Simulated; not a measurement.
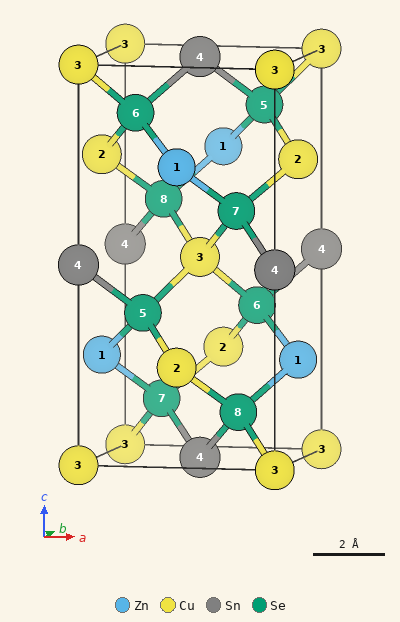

**Figure 1.** The input geometry (ball-and-stick view of the cell 2 times as large as that of the calculation, set on its symmetry axes, seen slightly off an axis; atoms are numbered from 1 in the order of the input). An atom can appear more than once, as a periodic image. Near neighbours in the periodic cell (some may lie outside the picture): Zn has 4 Se at 2.46 Å; Cu has 4 Se at 2.41 to 2.42 Å; Sn has 4 Se at 2.58 Å; Se has 2 Cu at 2.41 to 2.42 Å, 1 Sn at 2.58 Å and 1 Zn at 2.46 Å.

**ZnCu$_{2}$SnSe$_{4}$: single-point calculation (part 1 of 2)**

- system: ZnCu$_{2}$SnSe$_{4}$ (I-4, 8 atoms in the cell)
- method: DFT, LDA, plane waves, PAW, no spin polarisation

The structure derives from a Materials Project entry. The geometry comes from this level: r2SCAN. Figures and captions count atoms from 1; the log counts them from 0 in places.

The input
```yaml
crystal:
  lattice:
    - [-2.8497308073, 2.8497308073, 5.691683495]
    - [2.8497308073, -2.8497308073, 5.691683495]
    - [2.8497308073, 2.8497308073, -5.691683495]
  atoms:
    - { symbol: Zn, position: [0.75, 0.25, 0.5] }
    - { symbol: Cu, position: [0.25, 0.75, 0.5] }
    - { symbol: Cu, position: [0.0, 0.0, 0.0] }
    - { symbol: Sn, position: [0.5, 0.5, 0.0] }
    - { symbol: Se, position: [0.6291533015, 0.636807387, 0.5258261729] }
    - { symbol: Se, position: [0.1109812141, 0.1033271286, 0.4741738271] }
    - { symbol: Se, position: [0.8966728714, 0.3708466985, 0.0076540855] }
    - { symbol: Se, position: [0.363192613, 0.8890187859, 0.9923459145] }
kpoints:
  mp_grid: { grid: [6, 6, 6] }
  band_path:
    path:
      - [0.0, 0.0, 0.0]
      - [0.0, 0.0, 0.5]
      - [0.25, 0.25, 0.25]
      - [0.0, 0.5, 0.0]
      - [0.5, 0.5, -0.5]
      - [0.3126709388, 0.6873290612, -0.3126709388]
      - [-0.3126709388, 0.3126709388, 0.3126709388]
      - [-0.1253418775, 0.1253418775, 0.5]
      - [0.5, 0.5, -0.1253418775]
      - [0.0, 0.05, 0.0]
    npoints: 1
hamiltonian:
  xc: lda
scf:
  occupations: { method: fermi_dirac, width: 0.02 }
  n_extra_bands: 6
output:
  forces: true
  stress: true
  eigenvalues: true
  write_density: true
  write_potential: true
  elf: true
  volumetric_format: npy
```

Run as:
```bash
dft run input.yaml --threads 8 --pin off --max-ram 20275MiB --backend cpu --events-out ev --progress --plain --runs-dir out
```

What the program printed
```
scf.n_extra_bands = 6 over 64 filled bands (N_el = 128.0): the run solves 70 bands
Engine: dft, x86_64-unknown-linux-gnu
Pseudopotentials: kind: paw
Pseudopotential: Zn, paw, valence charge 12, recommended cutoff 420 eV (normal), Zn.paw
Pseudopotential: Cu, paw, valence charge 19, recommended cutoff 420 eV (normal), Cu.paw
Pseudopotential: Sn, paw, valence charge 14, recommended cutoff 420 eV (normal), Sn.paw
Pseudopotential: Se, paw, valence charge 16, recommended cutoff 420 eV (normal), Se.paw
Functional definition: SPW92
  exchange = slater_x
  correlation = pw_c
Crystal: 8 atoms, lattice volume = 184.888 Å³
Basis set: ecut = 420 eV, 3611 PW (Γ)
Bands: 70, of which v1, the nominal top of the filled ones, is band 64 counted from 1 (63 counted from 0)
Symmetry: 4 space group operations
Space group: I-4 (ITA 82), of the structure as read, at distance tolerance 5.7e-5 Å
k-points: 36 of 216 (time reversal used)
Non-local potential: Zn, projectors of the file, l = 0: 2, l = 1: 2, l = 2: 3, l = 3: 1
Non-local potential: Cu, projectors of the file, l = 0: 3, l = 1: 2, l = 2: 3, l = 3: 1
Non-local potential: Sn, projectors of the file, l = 0: 2, l = 1: 2, l = 2: 2, l = 3: 2
Non-local potential: Se, projectors of the file, l = 0: 2, l = 1: 2, l = 2: 3, l = 3: 1
PAW form: soft (Blöchl's): semilocal exchange-correlation on the pseudo side does not see the compensation charge
PAW frozen core: Zn, regenerated for the run's functional, and the local potential with it (the file was generated under x = pbe(κ = 0.804, μ = 0.2195149727645171), c = pbe(β = 0.06672455060314922))
PAW frozen core: Cu, regenerated for the run's functional, and the local potential with it (the file was generated under x = pbe(κ = 0.804, μ = 0.2195149727645171), c = pbe(β = 0.06672455060314922))
PAW frozen core: Sn, regenerated for the run's functional, and the local potential with it (the file was generated under x = pbe(κ = 0.804, μ = 0.2195149727645171), c = pbe(β = 0.06672455060314922))
PAW frozen core: Se, regenerated for the run's functional, and the local potential with it (the file was generated under x = pbe(κ = 0.804, μ = 0.2195149727645171), c = pbe(β = 0.06672455060314922))
PAW one-centre angular grid: Zn, 590 points (default); XC on 64 Gauss nodes
PAW one-centre angular grid: Cu, 590 points (default); XC on 64 Gauss nodes
PAW one-centre angular grid: Sn, 590 points (default); XC on 64 Gauss nodes
PAW one-centre angular grid: Se, 590 points (default); XC on 64 Gauss nodes
Initial density: superposition of atomic densities (neutral atoms: chi_scale 0, normalization atom), corrected by the library's trained network
Initial wavefunctions: pseudopotential atomic-orbital guess
Functional: x = slater, c = lda
SCF iter   1: F=—  HF=-43773.020307 eV  |F-HF|=—  |Δ(HF+E_count)|=         —  Δρ=9.84e-3  dr2=9.12e-2  ethr=1.77e-3  ⟨swp⟩=6.0  Hψ=9474  notcnv=0
preconditioner: auto → Kerker (q_TF=auto, 2.566 Å⁻¹)  [metal: Δε(μ)=0.042 eV  Ē_g=10.135 eV  σ=0.020 eV  W_gap=0.46  n_scr=60 (ndim 8)  ℏωp=23.2 eV  f_vac=0.128  D(μ)=0.27/eV (n_scr^D=0)]
SCF iter   2: F=—  HF=-43773.017453 eV  |F-HF|=—  |Δ(HF+E_count)|=   2.85e-3  Δρ=7.43e-3  dr2=7.13e-2  ethr=7.12e-5  ⟨swp⟩=2.4  Hψ=5610  notcnv=0  defer=40
SCF iter   3: F=—  HF=-43773.001008 eV  |F-HF|=—  |Δ(HF+E_count)|=   1.64e-2  Δρ=2.86e-3  dr2=8.57e-3  ethr=5.57e-5  ⟨swp⟩=2.1  Hψ=4893  notcnv=0  defer=40
SCF iter   4: F=—  HF=-43772.999076 eV  |F-HF|=—  |Δ(HF+E_count)|=   1.93e-3  Δρ=7.50e-4  dr2=8.73e-4  ethr=6.69e-6  ⟨swp⟩=2.0  Hψ=3939  notcnv=0  defer=40
SCF iter   5: F=—  HF=-43772.998931 eV  |F-HF|=—  |Δ(HF+E_count)|=   1.44e-4  Δρ=3.12e-4  dr2=1.86e-4  ethr=6.82e-7  ⟨swp⟩=2.0  Hψ=3170  notcnv=0  defer=40
SCF iter   6: F=—  HF=-43772.998890 eV  |F-HF|=—  |Δ(HF+E_count)|=   4.20e-5  Δρ=2.00e-4  dr2=6.06e-5  ethr=1.45e-7  ⟨swp⟩=2.0  Hψ=3929  notcnv=0  defer=40
SCF iter   7: F=—  HF=-43772.998880 eV  |F-HF|=—  |Δ(HF+E_count)|=   9.92e-6  Δρ=1.85e-4  dr2=4.88e-5  ethr=4.74e-8  ⟨swp⟩=2.0  Hψ=4818  notcnv=0  defer=40
SCF iter   8: F=—  HF=-43772.998873 eV  |F-HF|=—  |Δ(HF+E_count)|=   6.89e-6  Δρ=5.00e-5  dr2=7.63e-6  ethr=3.81e-8  ⟨swp⟩=2.0  Hψ=3415  notcnv=0  defer=40
SCF iter   9: F=—  HF=-43772.998873 eV  |F-HF|=—  |Δ(HF+E_count)|=   7.36e-7  Δρ=2.79e-5  dr2=1.90e-6  ethr=5.96e-9  ⟨swp⟩=1.1  Hψ=2480  notcnv=0  defer=40
SCF iter  10: F=—  HF=-43772.998873 eV  |F-HF|=—  |Δ(HF+E_count)|=   4.47e-8  Δρ=1.41e-5  dr2=2.84e-7  ethr=1.48e-9  ⟨swp⟩=2.0  Hψ=3451  notcnv=0  defer=40
SCF iter  11: F=-43772.998873 eV  HF=-43772.998873 eV  |F-HF|=4.46e-8  |Δ(HF+E_count)|=   2.96e-8  Δρ=4.41e-6  dr2=4.61e-8  ethr=7.81e-11  ⟨swp⟩=12.1  Hψ=19318  notcnv=0
SCF 1 converged in 11 iterations: F = -43772.998873 eV  dr2 = 4.61e-8
  greatest PAW one-centre occupation: 1.000 electrons in one spin orbital (limit 2), on the Cu atom at site 2 (counted from 0), in its partial waves of l = 0
```

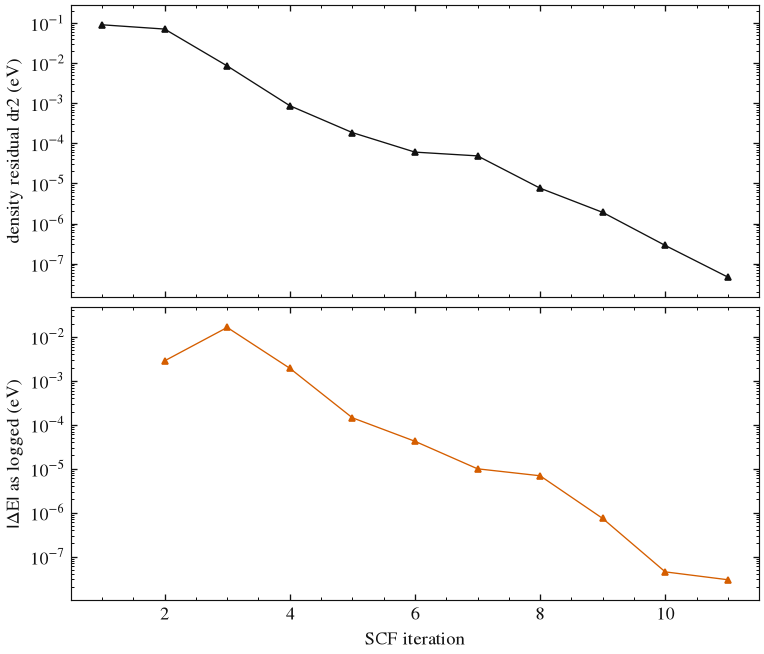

**Figure 2.** Convergence of the self-consistent field: density residual dr2 and size of the energy change against the SCF iteration. The residual falls at every step.

```
NSCF: frozen V_eff on 10 k-points
SCF converged after 11 iterations
Free energy (F): -43772.998873 eV
Harris-Foulkes:  -43772.998873 eV  (|F-HF|=4.46e-8)
Internal energy: -43772.998513 eV  (E = F + TS)
E sigma→0 (E₀):  -43772.998693 eV
Entropy (-TS):   -0.000360 eV (-0.045 meV/atom)
Fermi energy:    8.289993 eV
--- Per-component energies (eV) ---
  E_band       = -2666.297635
  E_kinetic    = 1396.644882
  E_local      = -24258.180794  (includes V_loc(G=0)·N_el)
  E_nonlocal   = -961.274778
  E_hartree    = 11381.464967
  E_xc         = -1103.419475
  E_vxc        = -772.696356  (∫ρ·V_xc dr)
  E_paw        = -16262.490339  (= ΣΔE_a)
  E_vpaw       = -833.730309  (= ΣTr[D̂ρ^β])
  E_aug_tail   = -0.002242  (compensation charges beyond the density's cutoff)
  E_ewald      = -13977.491544
  E_core_change = 11.750809  (= ΣΔE_core)
  E_smearing   = -0.000360  (= −TS)
  E_closure    = 0.000000  (closes the sum)
  Σ components = -43772.998873   (vs F -43772.998873, Δ=0.00e0)
--- Forces (eV/Å), atoms counted from 1 ---
  atom   1  Zn    -0.00000000     0.00000000     0.00000000
  atom   2  Cu     0.00000000    -0.00000000    -0.00000000
  atom   3  Cu     0.00000000    -0.00000000     0.00000000
  atom   4  Sn     0.00000000    -0.00000000    -0.00000000
  atom   5  Se     0.19607283     0.07180832    -0.08534887
  atom   6  Se    -0.19607283    -0.07180832    -0.08534887
  atom   7  Se    -0.07180832     0.19607283     0.08534887
  atom   8  Se     0.07180832    -0.19607283     0.08534887
  max |Σ_I F_I| component: 6.94e-17 eV/Å
--- Stress (GPa, compression-positive) ---
       -3.294149      -0.000000      -0.000000
        0.000000      -3.294149       0.000000
       -0.000000       0.000000      -3.310705
  P = ⅓ Tr σ = -3.2997 GPa (-32.997 kbar)
--- Band table (eV; the first three rows and the last of 36) ---
  k-point 0: bands = ["-102.7286", "-102.7116", "-60.6212", "-60.5631", "-60.5631", "-60.5408", "-60.5408", "-60.5257", "-39.8666", "-39.8666", "-39.8664", "-39.8664", "-39.8404", "-39.8404", "-39.8404", "-39.8404", "-39.8190", "-39.8189", "-39.8188", "-39.8188", "-39.7361", "-39.7360", "-39.7358", "-39.7358", "-39.7344", "-39.7343", "-39.7343", "-39.7343", "-13.8089", "-13.8054", "-13.8054", "-13.7490", "-13.7449", "-6.0837", "-4.8541", "-4.8425", "-4.8425", "0.3148", "1.0427", "1.0935", "1.0937", "1.0937", "1.1751", "2.7572", "3.3415", "3.6278", "4.1704", "4.2187", "4.2187", "4.7884", "4.7884", "5.1566", "5.1566", "5.1781", "5.9437", "6.0930", "6.2229", "6.4512", "6.5220", "6.5220", "6.6572", "7.9509", "8.2601", "8.2601", "8.2971", "9.9244", "10.5148", "11.6602", "11.6602", "12.6654"]
  k-point 1: bands = ["-102.7286", "-102.7116", "-60.6212", "-60.5631", "-60.5631", "-60.5408", "-60.5408", "-60.5257", "-39.8666", "-39.8666", "-39.8664", "-39.8664", "-39.8404", "-39.8404", "-39.8404", "-39.8404", "-39.8189", "-39.8189", "-39.8188", "-39.8188", "-39.7361", "-39.7360", "-39.7359", "-39.7358", "-39.7344", "-39.7343", "-39.7343", "-39.7343", "-13.8090", "-13.8054", "-13.8054", "-13.7488", "-13.7449", "-5.9568", "-4.9498", "-4.9080", "-4.8522", "0.3704", "1.0493", "1.0763", "1.0854", "1.1120", "1.1777", "2.6839", "3.1695", "3.6978", "3.9882", "4.1162", "4.6406", "4.7022", "4.8116", "4.9613", "5.2231", "5.3380", "6.0718", "6.1758", "6.2780", "6.3259", "6.4460", "6.6815", "6.8664", "7.0899", "7.9171", "8.1896", "9.0268", "10.4667", "11.0271", "11.4753", "11.6378", "12.5951"]
```

Time and hardware: the LDA single point behind this (8 atoms in its input) needed 17 s of wall time on 8 threads of Intel Xeon at 2.5 GHz (Skylake/Cascade Lake), with a peak memory of 1.1 GiB. The host was shared, and the program was a development build.
